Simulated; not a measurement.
# NaBi (P4/mmm): coupling and resistivity by level of theory

Wanted: the spread of λ and resistivity of NaBi (P4/mmm) over levels of theory. The first relaxation steps of the session are not shown, so no cell shown is the starting entry, unless a step says so.

Program: an electronic-structure code. Level of theory: DFT PBEsol, scalar-relativistic, plane waves, PAW; PAW set soft_1, in the first sound run; inputs show where later runs differ. Results are calculated unless marked as measured.

**What experiment says.**

For NaBi (polycrystalline, slight decomposition to Bi possible), “Superconducting properties and electronic structure of NaBi” (2014, arxiv:1403.3869) gives, by low-temperature heat capacity fit: Sommerfeld coefficient γ (electronic specific heat coefficient, normal state in 500 Oe, per …) 3.4 ± 0.1 mJ/(mol K²).

Report form: the programs' logs are mostly left out.

## Step 1: The cell after earlier relaxation steps

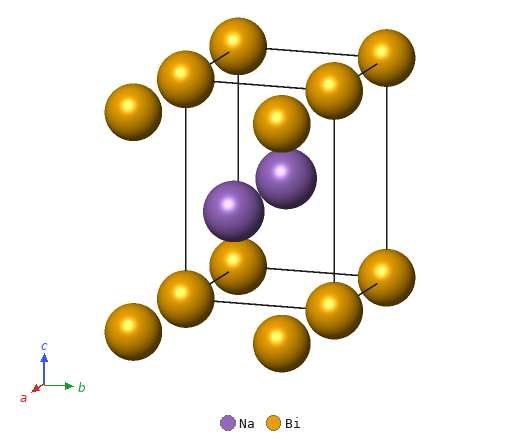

The starting structure, seen slightly off an axis (sodium purple, bismuth orange). 2×1×1 cells are drawn. Some periodic images of atoms are drawn too.

## Step 2: Relaxing tightly for phonons

Phonons are second derivatives about the minimum, so the remaining forces must be small: the thresholds are tightened. Earlier relaxation steps are not shown.

File input.yaml:

```yaml
crystal:
  lattice:
    - [3.3819289165, 0.0, 0.0]
    - [0.0, 3.3819289165, 0.0]
    - [0.0, 0.0, 4.8416274914]
  atoms:
    - { symbol: Na, position: [0.5, 0.5, 0.5] }
    - { symbol: Bi, position: [0.0, 0.0, 0.0] }
kpoints:
  mp_grid: { grid: [8, 8, 6] }
hamiltonian:
  xc: pbesol
  pseudopotentials: { kind: paw, paw: { folder: soft_1 }, xc_functional: pbe }
scf:
  occupations: { method: methfessel_paxton, width: 0.2 }
output:
  forces: true
  stress: true
  eigenvalues: true
relax:
  adjacent_minimum: "off"
  f_tol: 0.001
  max_steps: 60
  cell: { stress_tol: 0.01 }
```

The run is started by

```bash
$ dft run input.yaml --threads 16 --pin off --max-ram 92160MiB --backend cuda --events-out ev --progress --plain --runs-dir out --max-vram 78GiB
```

Wall time 2.1 s (1 × NVIDIA GB200 with 16 threads of Arm Neoverse V2, shared host); peak memory 1.1 GiB.

Little changed from the start: no atom moved by 0.005 Å and no cell edge by 0.1 %.

Numbers from this step:

```yaml
pressure: -0.001968 GPa
volume_per_atom: 27.68 Å³/atom
metallic_on_mesh: yes
gap_on_the_k_mesh: 0 eV
```

The largest force is now zero by symmetry and the largest stress component 0.0040 GPa.

## Step 3: Relaxing tightly for phonons (LDA, PAW)

The cell is relaxed at this level, with tight thresholds.

This step: DFT LDA, scalar-relativistic, plane waves, PAW; PAW set soft_1.

Edit input.yaml of step 2 so:

```diff
@@ -11,3 +11,3 @@
 hamiltonian:
-  xc: pbesol
+  xc: lda
   pseudopotentials: { kind: paw, paw: { folder: soft_1 }, xc_functional: pbe }
```

Total energies of two functionals don't compare.

Elapsed: 3.4 s, on 1 × NVIDIA GB200 with 16 threads; peak memory 1.1 GiB.

Relaxation path:

| step | energy less that of the first step (eV) | largest force component (eV/Å) | pressure (GPa) | volume (Å³) |
| --- | --- | --- | --- | --- |
| 1 | 0.0000 | 0.0000 | -1.44 | 55.38 |
| 2 | -0.0107 | 0.0000 | -0.30 | 53.48 |
| 3 | -0.0116 | 0.0000 | 0.03 | 52.93 |
| 4 | -0.0117 | 0.0000 | 0.02 | 52.92 |
| 5 | -0.0117 | 0.0000 | 0.00 | 52.94 |
| 6 | -0.0116 | 0.0000 | 0.00 | 52.94 |

The log counts 1 steps on a newly chosen plane-wave basis, not all of them marked here; energy and pressure can jump at such steps.

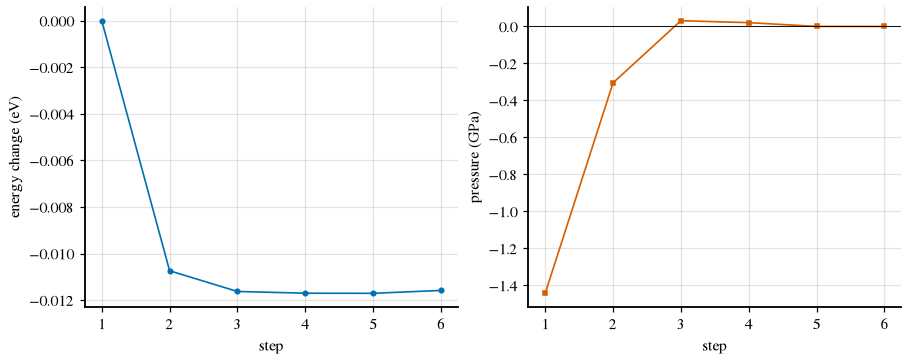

Energy and pressure along the relaxation.

| conventional cell, symmetrised | before | after | change |
| --- | --- | --- | --- |
| a (Å) | 3.382 | 3.345 | -1.1 % |
| b (Å) | 3.382 | 3.345 | -1.1 % |
| c (Å) | 4.842 | 4.731 | -2.3 % |
| volume (Å³/atom) | 27.69 | 26.47 | -4.4 % |

Final coordinates:

```cif
data_structure
_symmetry_space_group_name_H-M 'P 1'
_symmetry_Int_Tables_number 1
_cell_length_a 3.3451
_cell_length_b 3.3451
_cell_length_c 4.7308
_cell_angle_alpha 90.000
_cell_angle_beta 90.000
_cell_angle_gamma 90.000
_cell_volume 52.94
loop_
_atom_site_label
_atom_site_type_symbol
_atom_site_fract_x
_atom_site_fract_y
_atom_site_fract_z
_atom_site_occupancy
Na1 Na 0.50000 0.50000 0.50000 1
Bi2 Bi 0.00000 0.00000 0.00000 1
```

Numbers from this step:

* pressure: 2.78e-4 GPa
* volume per atom: 26.47 Å³/atom

The largest force is now zero by symmetry and the largest stress component 0.0014 GPa, small enough for phonons.

## Step 4: Resistivity: LDA at its own relaxed cell

The functional sets the lattice constant, the bands and the force constants.

File input.yaml:

```yaml
crystal:
  lattice:
    - [3.3451308001, 0.0, 0.0]
    - [0.0, 3.3451308001, 0.0]
    - [0.0, 0.0, 4.7307917526]
  atoms:
    - { symbol: Na, position: [0.5, 0.5, 0.5] }
    - { symbol: Bi, position: [0.0, 0.0, 0.0] }
kpoints:
  mp_grid: { grid: [12, 12, 9] }
hamiltonian:
  xc: lda
  pseudopotentials: { kind: paw, paw: { folder: soft_1 }, xc_functional: pbe }
scf:
  occupations: { method: methfessel_paxton, width: 0.2 }
output:
  eigenvalues: true
phonons:
  method: dfpt
  qmesh: [4, 4, 3]
  temperatures: { t_max: 1000, t_step: 50 }
  qpath:
    path:
      - [[0.0, 0.0, 0.0], [0.0, 0.5, 0.0], [0.5, 0.5, 0.0], [0.0, 0.0, 0.0], [0.0, 0.0, 0.5], [0.0, 0.5, 0.5], [0.5, 0.5, 0.5], [0.0, 0.0, 0.5]]
      - [[0.0, 0.5, 0.0], [0.0, 0.5, 0.5]]
    npoints: 6
  electrical_resistivity:
    mesh: [16, 16, 12]
    temperatures: [20.0, 50.0, 80.0, 100.0, 150.0, 200.0, 273.0, 300.0, 400.0, 500.0, 600.0, 800.0]
  superconductivity: { mesh: [16, 16, 12], eliashberg_equations: false }
```

Elapsed: 17 s, on 1 × NVIDIA GB200 with 16 threads; peak memory 3 GiB.

The run ended with an error.

The program's message: “electrical resistivity: the phonon self-energy gives or leaves a mode of imaginary frequency on the scattering mesh, on its own coarse k mesh or nearer the zone's centre than that mesh's first points: …”

The self-energy step leaves a mode imaginary somewhere between the solved wavevectors, and the run stops; that can be an artefact of the interpolation at long waves.

## Step 5: Resistivity: LDA at its own relaxed cell, phonons by Fourier interpolation alone

The run is repeated with Fourier-interpolated phonons, which need no self-energy step.

Edit input.yaml of step 4 so:

```diff
@@ -30 +30,2 @@
   superconductivity: { mesh: [16, 16, 12], eliashberg_equations: false }
+  electron_occupations: "off"
```

Elapsed: 6.7 s, on 1 × NVIDIA GB200 with 16 threads; peak memory 1.8 GiB.

The run ended with an error.

The program's message: “electrical resistivity: the mode of lowest frequency at the wavevector [0.2500, -0.5000, -0.5000] is imaginary, -8.71 cm⁻¹ (written negative): every mode at the wavevectors of the force constants' own …”

The run stops because a mode is imaginary on the scattering mesh, where no scattering rate is defined; denser k meshes, other smearings and, between solved wavevectors, finer q meshes show whether the instability is real.

## Step 6: Relaxing tightly for phonons (PBEsol, PseudoDojo norm-conserving pseudopotentials)

This step: DFT PBEsol, scalar-relativistic, plane waves, PseudoDojo norm-conserving pseudopotentials.

File input.yaml:

```yaml
crystal:
  lattice:
    - [3.3819289165, 0.0, 0.0]
    - [0.0, 3.3819289165, 0.0]
    - [0.0, 0.0, 4.8416274914]
  atoms:
    - { symbol: Na, position: [0.5, 0.5, 0.5] }
    - { symbol: Bi, position: [0.0, 0.0, 0.0] }
kpoints:
  mp_grid: { grid: [8, 8, 6] }
hamiltonian:
  xc: pbesol
  pseudopotentials: { kind: nc, accuracy: standard }
scf:
  occupations: { method: methfessel_paxton, width: 0.2 }
output:
  forces: true
  stress: true
  eigenvalues: true
relax:
  adjacent_minimum: "off"
  f_tol: 0.001
  max_steps: 60
  cell: { stress_tol: 0.01 }
```

The job ended after 1.9 s (1 × NVIDIA GB200 with 16 threads; peak memory 1 GiB).

Little changed from the start: no atom moved by 0.005 Å and no cell edge by 0.1 %.

Numbers from this step:

| Property | Result |
| --- | --- |
| pressure | -0.007754 GPa |
| volume per atom | 27.66 Å³/atom |

The largest force is now zero by symmetry and the largest stress component 0.0081 GPa, small enough for phonons.

## Step 7: Resistivity: PseudoDojo files

Another set of potentials is tried, at its own relaxed cell, which can differ from that of the runs before.

File input.yaml:

```yaml
crystal:
  lattice:
    - [3.3803515227, 0.0, 0.0]
    - [0.0, 3.3803515227, 0.0]
    - [0.0, 0.0, 4.8407688716]
  atoms:
    - { symbol: Na, position: [0.5, 0.5, 0.5] }
    - { symbol: Bi, position: [0.0, 0.0, 0.0] }
kpoints:
  mp_grid: { grid: [12, 12, 9] }
hamiltonian:
  xc: pbesol
  pseudopotentials: { kind: nc, accuracy: standard }
scf:
  occupations: { method: methfessel_paxton, width: 0.2 }
output:
  eigenvalues: true
phonons:
  method: dfpt
  qmesh: [4, 4, 3]
  temperatures: { t_max: 1000, t_step: 50 }
  qpath:
    path:
      - [[0.0, 0.0, 0.0], [0.0, 0.5, 0.0], [0.5, 0.5, 0.0], [0.0, 0.0, 0.0], [0.0, 0.0, 0.5], [0.0, 0.5, 0.5], [0.5, 0.5, 0.5], [0.0, 0.0, 0.5]]
      - [[0.0, 0.5, 0.0], [0.0, 0.5, 0.5]]
    npoints: 6
  electrical_resistivity:
    mesh: [16, 16, 12]
    temperatures: [20.0, 50.0, 80.0, 100.0, 150.0, 200.0, 273.0, 300.0, 400.0, 500.0, 600.0, 800.0]
  superconductivity: { mesh: [16, 16, 12], eliashberg_equations: false }
```

Elapsed: 26 s, on 1 × NVIDIA GB200 with 16 threads; peak memory 2.9 GiB.

The run ended with an error.

The program's message: “electrical resistivity: the mode of lowest frequency at the wavevector [0.2500, -0.5000, -0.5000] is imaginary, -22.10 cm⁻¹ (written negative): the force constants describe an unstable lattice; relax …”

The run stops because a mode is imaginary on the scattering mesh, where no scattering rate is defined; denser k meshes, other smearings and, between solved wavevectors, finer q meshes show whether the instability is real.

## Step 8: Resistivity: finite displacements

Finite displacements in a supercell are the other road to force constants and couplings; here with the base functional.

This step: DFT PBEsol, scalar-relativistic, plane waves, PAW; PAW set soft_1.

Edit input.yaml of step 7 so:

```diff
@@ -2,5 +2,5 @@
   lattice:
-    - [3.3803515227, 0.0, 0.0]
-    - [0.0, 3.3803515227, 0.0]
-    - [0.0, 0.0, 4.8407688716]
+    - [3.3817326443, 0.0, 0.0]
+    - [0.0, 3.3817326443, 0.0]
+    - [0.0, 0.0, 4.8411484311]
   atoms:
@@ -12,3 +12,3 @@
   xc: pbesol
-  pseudopotentials: { kind: nc, accuracy: standard }
+  pseudopotentials: { kind: paw, paw: { folder: soft_1 }, xc_functional: pbe }
 scf:
@@ -18,4 +18,4 @@
 phonons:
-  method: dfpt
-  qmesh: [4, 4, 3]
+  method: fd
+  supercell: [4, 4, 3]
   temperatures: { t_max: 1000, t_step: 50 }
```

The job ended after 27 s (1 × NVIDIA GB200 with 16 threads; peak memory 11 GiB).

The run ended with an error.

The program's message: “electrical resistivity: the mode of lowest frequency at the wavevector [0.2500, -0.5000, -0.5000] is imaginary, -24.04 cm⁻¹ (written negative): the force constants describe an unstable lattice; relax …”

The run stops because a mode is imaginary on the scattering mesh, where no scattering rate is defined; denser k meshes, other smearings and, between solved wavevectors, finer q meshes show whether the instability is real.

(Continued in part 2 of 2.)

[Logs are printed without paths, hosts, clocks, repeated set-up lines and the standing remarks that a program may print on its own settings, such as how far it seeks lower states.]

[Hosts, paths, dates, database ids (printed as entryN), source tags and the programs' standing remarks are cut or masked in the printed files.]
